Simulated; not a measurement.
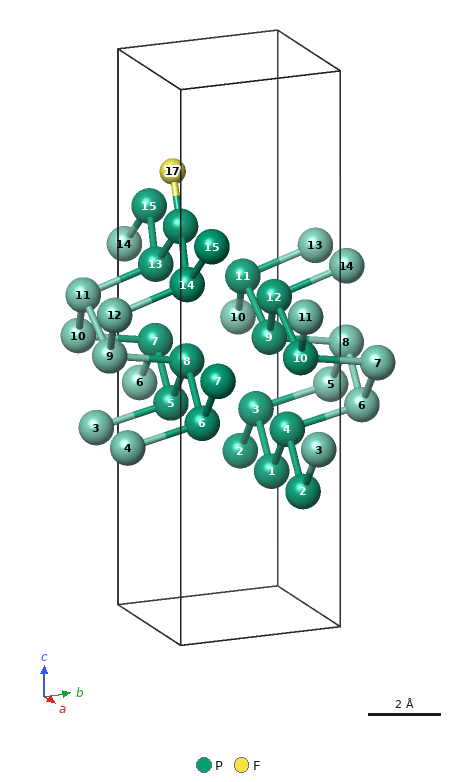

Figure 1. The input geometry (ball-and-stick view of the cell of the calculation, with the vacuum cut short, seen slightly off an axis; neighbours outside the cell are drawn fainter; atoms are numbered from 1 in the order of the input). An atom can appear more than once, as a periodic image. Near neighbours in the periodic cell (some may lie outside the picture): P has 2 P at 2.16 to 2.23 Å; P has 3 P at 2.16 to 2.25 Å; P has 1 F at 1.65 Å and 2 P at 2.16 Å; F has 1 P at 1.65 Å.

P$_{16}$F: geometry relaxation (part 1 of 2)

P$_{16}$F (slab, 17 atoms in the cell), computed with DFT PBE+D3(BJ), scalar-relativistic, plane waves, PAW, no spin polarisation.

The structure derives from an entry of the Crystallography Open Database. The input holds or restrains some coordinates. Forces given for the steps count only the free coordinates. It belongs to a series of runs on one base structure; here: F over the place (3/4, 0/4) of the surface cell, its height relaxed. Figures and captions count atoms from 1; the log counts them from 0 in places.

## Output
```
Engine: dft, aarch64-unknown-linux-gnu
Pseudopotentials: kind: paw
Pseudopotential: P, paw, valence charge 5, recommended cutoff 420 eV (normal), P.paw
Pseudopotential: F, paw, valence charge 7, recommended cutoff 420 eV (normal), F.paw
Functional definition: PBE
  parameter kappa = 0.804
  parameter beta = 0.06672455060314922
  exchange = pbe_x(kappa = kappa, mu = beta*pi^2/3)
  correlation = pbe_c(beta = beta)
Crystal: 17 atoms, lattice volume = 905.272 Å³
Basis set: ecut = 420 eV, 17635 PW (Γ), exchange–correlation on 90×72×360 points (8 copies of the dense FFT grid, shifted against one another)
Bands: 61, of which v1, the nominal top of the filled ones, is band 44 counted from 1 (43 counted from 0)
Symmetry: 1 space group operations
Space group: P1 (ITA 1), of the structure as read, at distance tolerance 9.7e-5 Å
k-points: 16 of 30 (time reversal used)
Non-local potential: P, projectors of the file, l = 0: 2, l = 1: 2, l = 2: 2
Non-local potential: F, projectors of the file, l = 0: 2, l = 1: 2, l = 2: 1
PAW form: soft (Blöchl's): semilocal exchange-correlation on the pseudo side does not see the compensation charge
PAW one-centre angular grid: P, 110 points (default); XC on 64 Gauss nodes
PAW one-centre angular grid: F, 110 points (default); XC on 64 Gauss nodes
Initial density: superposition of atomic densities (neutral atoms: chi_scale 0, normalization atom), corrected by the library's trained network
Initial wavefunctions: pseudopotential atomic-orbital guess
Functional: x = pbe(κ = 0.804, μ = 0.2195149727645171), c = pbe(β = 0.06672455060314922)
SCF iter   1: F=—  HF=-12899.725963 eV  |F-HF|=—  |Δ(HF+E_count)|=         —  Δρ=3.55e-3  dr2=5.46e-1  ethr=1.77e-3  p=0.010 e·Å  D=2.06e-3 V/Å  ΔV_dip=-0.06 eV  dr2_dipole=1.87e-1  V_vac-E_F(+/−)=5.62/5.68 eV  ⟨swp⟩=11.4  Hψ=6503  notcnv=0  defer=8
efield: sawtooth ramp at fractional position 0.9632 (placed from the atoms, in the widest stretch of the axis that holds none; the zero of the levels goes with the place), width 0.0400; the density the first Hamiltonian is built on has a dipole p = 0.010 e·Å; the dipole correction subtracts the counter field D = 2.06e-3 V/Å, which shifts the + side's vacuum level by -0.06 eV against the − side's; the planar-averaged density in the ramp window peaks in size at 2.1e-6 e/Å³
preconditioner: auto → LDOS  [metal: Δε(μ)=0.040 eV  Ē_g=8.772 eV  σ=0.100 eV  W_gap=0.22  n_scr=90 (ndim 8)  ℏωp=11.4 eV  f_vac=0.602  D(μ)=6.95/eV (n_scr^D=20)  β→1.0]
SCF iter   2: F=—  HF=-12899.701450 eV  |F-HF|=—  |Δ(HF+E_count)|=   2.45e-2  Δρ=2.26e-3  dr2=2.05e-1  ethr=6.27e-4  p=-0.068 e·Å  D=-1.37e-2 V/Å  ΔV_dip=0.37 eV  dr2_dipole=5.86e-2  V_vac-E_F(+/−)=5.61/5.25 eV  ⟨swp⟩=3.1  Hψ=1796  notcnv=0  defer=161
SCF iter   3: F=—  HF=-12899.680020 eV  |F-HF|=—  |Δ(HF+E_count)|=   2.14e-2  Δρ=5.51e-4  dr2=1.39e-2  ethr=2.36e-4  p=-0.041 e·Å  D=-8.14e-3 V/Å  ΔV_dip=0.22 eV  dr2_dipole=4.04e-3  V_vac-E_F(+/−)=5.56/5.34 eV  ⟨swp⟩=2.4  Hψ=1280  notcnv=0  defer=161
SCF iter   4: F=—  HF=-12899.679011 eV  |F-HF|=—  |Δ(HF+E_count)|=   1.01e-3  Δρ=1.62e-4  dr2=1.25e-3  ethr=1.59e-5  p=-0.047 e·Å  D=-9.48e-3 V/Å  ΔV_dip=0.25 eV  dr2_dipole=2.66e-4  V_vac-E_F(+/−)=5.56/5.31 eV  ⟨swp⟩=2.2  Hψ=1354  notcnv=0  defer=161
SCF iter   5: F=—  HF=-12899.678924 eV  |F-HF|=—  |Δ(HF+E_count)|=   8.74e-5  Δρ=6.55e-5  dr2=1.32e-4  ethr=1.44e-6  p=-0.049 e·Å  D=-9.77e-3 V/Å  ΔV_dip=0.26 eV  dr2_dipole=1.22e-5  V_vac-E_F(+/−)=5.56/5.30 eV  ⟨swp⟩=2.3  Hψ=1491  notcnv=0  defer=21
SCF iter   6: F=—  HF=-12899.678930 eV  |F-HF|=—  |Δ(HF+E_count)|=   6.40e-6  Δρ=2.38e-5  dr2=1.28e-5  ethr=1.51e-7  p=-0.049 e·Å  D=-9.89e-3 V/Å  ΔV_dip=0.26 eV  dr2_dipole=2.90e-7  V_vac-E_F(+/−)=5.56/5.29 eV  ⟨swp⟩=2.1  Hψ=1311  notcnv=0  defer=21
SCF iter   7: F=-12899.678931 eV  HF=-12899.678932 eV  |F-HF|=4.26e-7  |Δ(HF+E_count)|=   1.09e-6  Δρ=8.20e-6  dr2=1.54e-6  ethr=1.15e-8  p=-0.050 e·Å  D=-9.91e-3 V/Å  ΔV_dip=0.26 eV  dr2_dipole=9.67e-9  V_vac-E_F(+/−)=5.56/5.29 eV  ⟨swp⟩=24.0  Hψ=11477  notcnv=0
SCF 1 converged in 7 iterations: F = -12899.678931 eV  dr2 = 1.54e-6
  Residual-converged pass: ⟨swp⟩=1.1  Hψ=1041  notcnv=0  max |occ|·‖R‖ = 7.0e-9 eV (tolerance 1.0e-8 eV)  dr2=1.54e-6  dr2_onsite=1.15e-8  max |Δocc| = 1.0e-10
  greatest PAW one-centre occupation: 0.936 electrons in one spin orbital (limit 2), on the F atom at site 16 (counted from 0), in its partial waves of l = 0
relax step   1: F+E_penalty+E_count = -12899.67893112 eV  Δ(F+E_penalty+E_count) = +0.000e0 eV  max|allowed force component| = 8.690e-1 eV/Å  Δτ_max = 0.0000 Å  (7 SCF iters, dr2 threshold 1.00e-5 eV, accepted)
Initial density: handed on by an earlier stage of this run
Initial wavefunctions: those handed on with the density
iter 1 solved again at ethr=4.25e-6 eV; its pass at ethr=3.10e-3 eV (dr2=3.70e-3 eV) is discarded
SCF iter   1: F=—  HF=-12899.690916 eV  |F-HF|=—  |Δ(HF+E_count)|=         —  Δρ=5.58e-4  dr2=3.75e-3  ethr=4.25e-6  p=-0.050 e·Å  D=-9.91e-3 V/Å  ΔV_dip=0.26 eV  dr2_dipole=1.31e-3  V_vac-E_F(+/−)=5.56/5.29 eV  ⟨swp⟩=2.0  Hψ=2894  notcnv=0  defer=4
efield: sawtooth ramp at fractional position 0.9632 (handed on by an earlier solve), width 0.0400; the density the first Hamiltonian is built on has a dipole p = -0.050 e·Å; the dipole correction subtracts the counter field D = -9.91e-3 V/Å, which shifts the + side's vacuum level by +0.26 eV against the − side's; the planar-averaged density in the ramp window peaks in size at 2.9e-7 e/Å³
preconditioner: auto → LDOS  [metal: Δε(μ)=0.025 eV  Ē_g=8.762 eV  σ=0.100 eV  W_gap=0.14  n_scr=90 (ndim 8)  ℏωp=11.4 eV  f_vac=0.601  D(μ)=7.10/eV (n_scr^D=20)  β→1.0]
SCF iter   2: F=—  HF=-12899.690392 eV  |F-HF|=—  |Δ(HF+E_count)|=   5.24e-4  Δρ=1.95e-4  dr2=6.37e-4  ethr=4.25e-6  p=-0.063 e·Å  D=-1.26e-2 V/Å  ΔV_dip=0.34 eV  dr2_dipole=1.69e-4  V_vac-E_F(+/−)=5.63/5.29 eV  ⟨swp⟩=2.0  Hψ=1513  notcnv=0  defer=4
SCF iter   3: F=—  HF=-12899.690410 eV  |F-HF|=—  |Δ(HF+E_count)|=   1.83e-5  Δρ=5.66e-5  dr2=8.00e-5  ethr=7.33e-7  p=-0.060 e·Å  D=-1.19e-2 V/Å  ΔV_dip=0.32 eV  dr2_dipole=8.76e-6  V_vac-E_F(+/−)=5.61/5.29 eV  ⟨swp⟩=2.0  Hψ=1517  notcnv=0  defer=4
SCF iter   4: F=-12899.690409 eV  HF=-12899.690407 eV  |F-HF|=1.85e-6  |Δ(HF+E_count)|=   2.67e-6  Δρ=1.84e-5  dr2=7.18e-6  ethr=5.42e-8  p=-0.060 e·Å  D=-1.20e-2 V/Å  ΔV_dip=0.32 eV  dr2_dipole=6.02e-7  V_vac-E_F(+/−)=5.61/5.29 eV  ⟨swp⟩=22.6  Hψ=12061  notcnv=0
SCF 2 converged in 4 iterations: F = -12899.690409 eV  dr2 = 7.18e-6
relax step   2: F+E_penalty+E_count = -12899.69040922 eV  Δ(F+E_penalty+E_count) = -1.148e-2 eV  max|allowed force component| = 6.174e-1 eV/Å  Δτ_max = 0.0155 Å  (4 SCF iters, dr2 threshold 4.72e-5 eV, accepted)
SCF iter   1: F=—  HF=-12899.706791 eV  |F-HF|=—  |Δ(HF+E_count)|=         —  Δρ=1.41e-3  dr2=2.35e-2  ethr=2.71e-4  p=-0.060 e·Å  D=-1.20e-2 V/Å  ΔV_dip=0.32 eV  dr2_dipole=8.01e-3  V_vac-E_F(+/−)=5.62/5.30 eV  ⟨swp⟩=2.4  Hψ=2076  notcnv=0  defer=98
efield: sawtooth ramp at fractional position 0.9632 (handed on by an earlier solve), width 0.0400; the density the first Hamiltonian is built on has a dipole p = -0.060 e·Å; the dipole correction subtracts the counter field D = -1.20e-2 V/Å, which shifts the + side's vacuum level by +0.32 eV against the − side's; the planar-averaged density in the ramp window peaks in size at 4.6e-7 e/Å³
preconditioner: auto → LDOS  [metal: Δε(μ)=0.025 eV  Ē_g=8.743 eV  σ=0.100 eV  W_gap=0.14  n_scr=90 (ndim 8)  ℏωp=11.4 eV  f_vac=0.601  D(μ)=7.08/eV (n_scr^D=20)  β→1.0]
SCF iter   2: F=—  HF=-12899.703350 eV  |F-HF|=—  |Δ(HF+E_count)|=   3.44e-3  Δρ=4.80e-4  dr2=3.88e-3  ethr=2.70e-5  p=-0.094 e·Å  D=-1.88e-2 V/Å  ΔV_dip=0.50 eV  dr2_dipole=1.08e-3  V_vac-E_F(+/−)=5.79/5.29 eV  ⟨swp⟩=2.0  Hψ=1841  notcnv=0  defer=98
SCF iter   3: F=—  HF=-12899.703245 eV  |F-HF|=—  |Δ(HF+E_count)|=   1.06e-4  Δρ=1.37e-4  dr2=4.42e-4  ethr=4.46e-6  p=-0.086 e·Å  D=-1.71e-2 V/Å  ΔV_dip=0.46 eV  dr2_dipole=4.92e-5  V_vac-E_F(+/−)=5.75/5.29 eV  ⟨swp⟩=2.4  Hψ=1525  notcnv=0  defer=98
SCF iter   4: F=—  HF=-12899.703198 eV  |F-HF|=—  |Δ(HF+E_count)|=   4.66e-5  Δρ=4.82e-5  dr2=5.99e-5  ethr=5.08e-7  p=-0.087 e·Å  D=-1.75e-2 V/Å  ΔV_dip=0.47 eV  dr2_dipole=6.08e-6  V_vac-E_F(+/−)=5.76/5.29 eV  ⟨swp⟩=2.9  Hψ=1417  notcnv=0  defer=98
SCF iter   5: F=-12899.703197 eV  HF=-12899.703207 eV  |F-HF|=9.90e-6  |Δ(HF+E_count)|=   9.21e-6  Δρ=1.98e-5  dr2=1.54e-5  ethr=2.74e-8  p=-0.088 e·Å  D=-1.75e-2 V/Å  ΔV_dip=0.47 eV  dr2_dipole=3.51e-6  V_vac-E_F(+/−)=5.76/5.29 eV  ⟨swp⟩=22.9  Hψ=12215  notcnv=0
SCF 3 converged in 5 iterations: F = -12899.703197 eV  dr2 = 1.54e-5
  greatest PAW one-centre occupation: 0.935 electrons in one spin orbital (limit 2), on the F atom at site 16 (counted from 0), in its partial waves of l = 0
relax step   3: F+E_penalty+E_count = -12899.70319727 eV  Δ(F+E_penalty+E_count) = -1.279e-2 eV  max|allowed force component| = 5.834e-2 eV/Å  Δτ_max = 0.0389 Å  (5 SCF iters, dr2 threshold 2.38e-5 eV, accepted)
SCF iter   1: F=—  HF=-12899.703365 eV  |F-HF|=—  |Δ(HF+E_count)|=         —  Δρ=1.67e-4  dr2=2.61e-4  ethr=3.58e-6  p=-0.088 e·Å  D=-1.75e-2 V/Å  ΔV_dip=0.47 eV  dr2_dipole=7.71e-5  V_vac-E_F(+/−)=5.76/5.29 eV  ⟨swp⟩=2.0  Hψ=1945  notcnv=0
efield: sawtooth ramp at fractional position 0.9632 (handed on by an earlier solve), width 0.0400; the density the first Hamiltonian is built on has a dipole p = -0.088 e·Å; the dipole correction subtracts the counter field D = -1.75e-2 V/Å, which shifts the + side's vacuum level by +0.47 eV against the − side's; the planar-averaged density in the ramp window peaks in size at 5.6e-7 e/Å³
preconditioner: auto → LDOS  [metal: Δε(μ)=0.021 eV  Ē_g=8.734 eV  σ=0.100 eV  W_gap=0.12  n_scr=90 (ndim 8)  ℏωp=11.4 eV  f_vac=0.601  D(μ)=7.13/eV (n_scr^D=20)  β→1.0]
SCF iter   2: F=—  HF=-12899.703305 eV  |F-HF|=—  |Δ(HF+E_count)|=   6.05e-5  Δρ=5.24e-5  dr2=4.49e-5  ethr=3.00e-7  p=-0.092 e·Å  D=-1.83e-2 V/Å  ΔV_dip=0.49 eV  dr2_dipole=1.34e-5  V_vac-E_F(+/−)=5.78/5.29 eV  ⟨swp⟩=2.0  Hψ=1836  notcnv=0
SCF iter   3: F=—  HF=-12899.703343 eV  |F-HF|=—  |Δ(HF+E_count)|=   3.87e-5  Δρ=1.36e-5  dr2=3.20e-6  ethr=5.16e-8  p=-0.091 e·Å  D=-1.81e-2 V/Å  ΔV_dip=0.48 eV  dr2_dipole=9.70e-9  V_vac-E_F(+/−)=5.77/5.29 eV  ⟨swp⟩=2.1  Hψ=1517  notcnv=0
SCF iter   4: F=—  HF=-12899.703345 eV  |F-HF|=—  |Δ(HF+E_count)|=   2.08e-6  Δρ=8.52e-6  dr2=2.83e-6  ethr=3.67e-9  p=-0.091 e·Å  D=-1.82e-2 V/Å  ΔV_dip=0.49 eV  dr2_dipole=5.17e-7  V_vac-E_F(+/−)=5.78/5.29 eV  ⟨swp⟩=3.3  Hψ=1860  notcnv=0
SCF iter   5: F=—  HF=-12899.703346 eV  |F-HF|=—  |Δ(HF+E_count)|=   3.29e-7  Δρ=3.39e-6  dr2=3.97e-7  ethr=3.25e-9  p=-0.091 e·Å  D=-1.82e-2 V/Å  ΔV_dip=0.49 eV  dr2_dipole=8.83e-8  V_vac-E_F(+/−)=5.78/5.29 eV  ⟨swp⟩=2.1  Hψ=1195  notcnv=0
SCF iter   6: F=-12899.703346 eV  HF=-12899.703346 eV  |F-HF|=7.81e-8  |Δ(HF+E_count)|=   6.22e-8  Δρ=1.06e-6  dr2=2.06e-8  ethr=1.15e-10  p=-0.091 e·Å  D=-1.82e-2 V/Å  ΔV_dip=0.49 eV  dr2_dipole=1.12e-9  V_vac-E_F(+/−)=5.78/5.29 eV  ⟨swp⟩=16.6  Hψ=8561  notcnv=0
SCF 4 converged in 6 iterations: F = -12899.703346 eV  dr2 = 2.06e-8
relax step   4: F+E_penalty+E_count = -12899.70334575 eV  Δ(F+E_penalty+E_count) = -1.485e-4 eV  max|allowed force component| = 7.324e-4 eV/Å  Δτ_max = 0.0045 Å  (6 SCF iters, accepted)
```

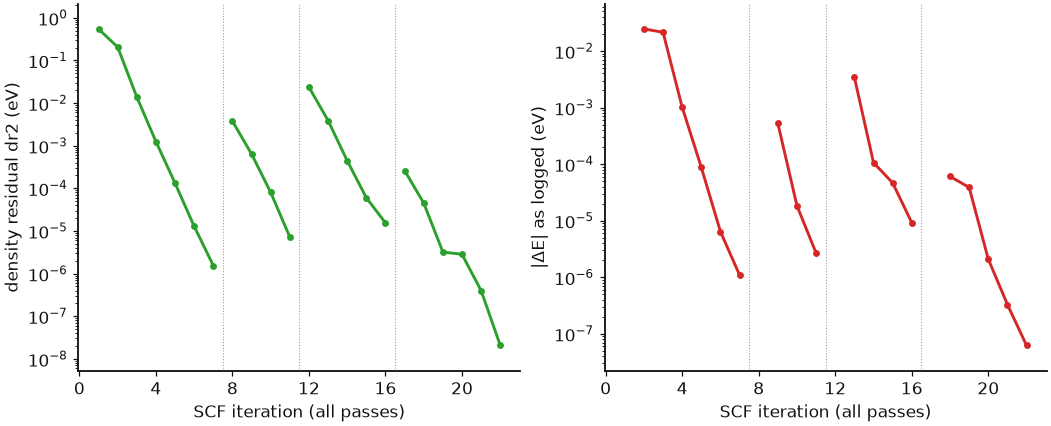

Figure 2. Convergence of the self-consistent field: density residual dr2 and size of the energy change against the SCF iteration. The dotted lines part the SCF passes of the relaxation: geometry steps, rejected trials and re-solves on a re-selected basis. The passes take 7, 4, 5 and 6 iterations.

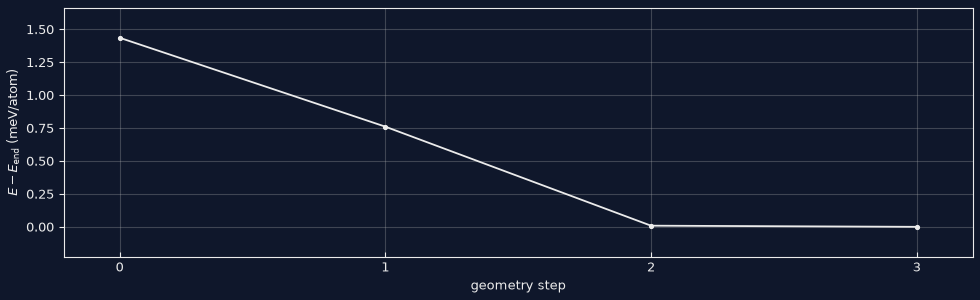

Figure 3. Progress of the restrained relaxation, step by step (the first geometry is step 0 here and step 1 in the log).

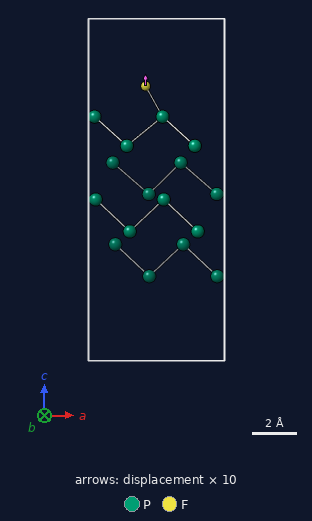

Figure 4. The starting structure with the displacements as pink arrows, magnified 10 times (ball-and-stick view of the cell of the calculation, with the vacuum cut short, along the b axis). The largest move is that of F17, 0.059 Å. P stays in place. The lattice vectors keep their values. Among the contacts that change: P16–F17 1.645 → 1.696 Å. Over 3 geometry steps the energy falls by 1.4 meV per atom. Largest force component: 0.87 eV/Å at the start, 0.00073 eV/Å at the end. (Atoms are counted from 1 in the order of the input.)

```
WARN: The output density's exchange-correlation potential varies sharply where the density is thin. Do not read a vacuum level from v_tot or v_xc, or from such a field of the output density. On a cell that repeats whose density bears no net charge and no dipole along the vacuum's axis use v_es (v_loc + v_h of the components); under efield.dipole_correction with no amplitude use v_es + v_field, which holds any external_charges[].barrier, or the levels of the report's work_function block, which leave it out; under a non-zero efield.amplitude the vacuum is tilted and has no level; on a cell that repeats and bears such a dipole with no correction it is tilted too, and efield.dipole_correction with no amplitude gives each side of its ramp a level where efield: is served; in a cell that repeats whose density bears a net charge (total_charge, or a fill off its count) it is curved and has none; of a slab under crystal.periodic whose density bears no net charge use v_es, which has a level on each side, short of where the two are joined; of another it falls or rises all the way out and has none; of a slab beside external_charges read slab_vacuum_level instead, which it has where they leave it neutral. The grid or the basis barely resolves most such structure, and the values can differ between equally converged runs; as a rule a tighter scf.convergence.dr2_threshold does not remove it. Where the density itself ripples (under the LDA too) a higher basis.ecutwfc lessens it. The files hold the spikes' plane waves up to the density's cutoff. Files: v_tot_of_output_density and the like, and their columns of v_z.tsv (output.write_potential); v_xc_of_output_density and the like, and their columns of v_comp_z.tsv (output.write_potential_components). Measured: with its Gaussian average of σ = 0.25 Å subtracted twice, the exchange-correlation potential is over 0.1 eV at 740 of the grid points where the equally averaged density (valence and model cores) is under 1e-3 e/Å³, and 0.732 eV at the most among them, at an averaged density of 9.0e-4 e/Å³. The input density's (outcome.potential() and, of a run that writes arrays, v_tot and v_xc) is over 0.1 eV, so measured, at 756 points of its own thin density, 0.733 eV at the most. See output.write_potential in the manual, Limitations
SCF converged after 6 iterations
Free energy (F): -12899.703346 eV
Harris-Foulkes:  -12899.703346 eV  (|F-HF|=7.81e-8)
Internal energy: -12899.667637 eV  (E = F + TS)
E sigma→0 (E₀):  -12899.685491 eV
Entropy (-TS):   -0.035709 eV (-2.101 meV/atom)
Fermi energy:    -1.189938 eV
Dipole field:    D = -0.018144 V/Å  (p = -0.090770 e·Å, saw-weighted, corrected)
Work function:   Φ+ = 5.7759 eV   Φ− = 5.2908 eV
Levels:          The Fermi level and band energies are counted from a zero that moves with the ramp; work functions are not
--- Per-component energies (eV) ---
  E_band       = -675.166581
  E_kinetic    = 1325.626383
  E_local      = -40783.027277  (includes V_loc(G=0)·N_el)
  E_nonlocal   = 614.178053
  E_hartree    = 19710.548056
  E_xc         = -1057.743689
  E_vxc        = -1066.825130  (∫ρ·V_xc dr)
  E_paw        = -9309.011079  (= ΣΔE_a)
  E_vpaw       = -185.760548  (= ΣTr[D̂ρ^β])
  E_aug_tail   = 0.002092  (compensation charges beyond the density's cutoff)
  E_efield     = 0.000823  (sawtooth field / dipole correction)
  E_vefield    = -0.451235  (∫n·V_field dr)
  E_ewald      = 16604.640395
  E_disp       = -4.881393  (pairwise vdW)
  E_smearing   = -0.035709  (= −TS)
  E_closure    = 0.000000  (closes the sum)
  Σ components = -12899.703346   (vs F -12899.703346, Δ=0.00e0)
```

Time and hardware: the PBE+D3(BJ) relaxation behind this (17 atoms in its input) took 3.1 min on 2 threads of Arm Neoverse V2, with a peak memory of 1.4 GiB. Command: `dft run input.yaml --threads 2 --pin off --max-ram 5120MiB --backend cpu --events-out ev --progress --plain --runs-dir out`. The host was shared, so the time is rough. The program was a development build.
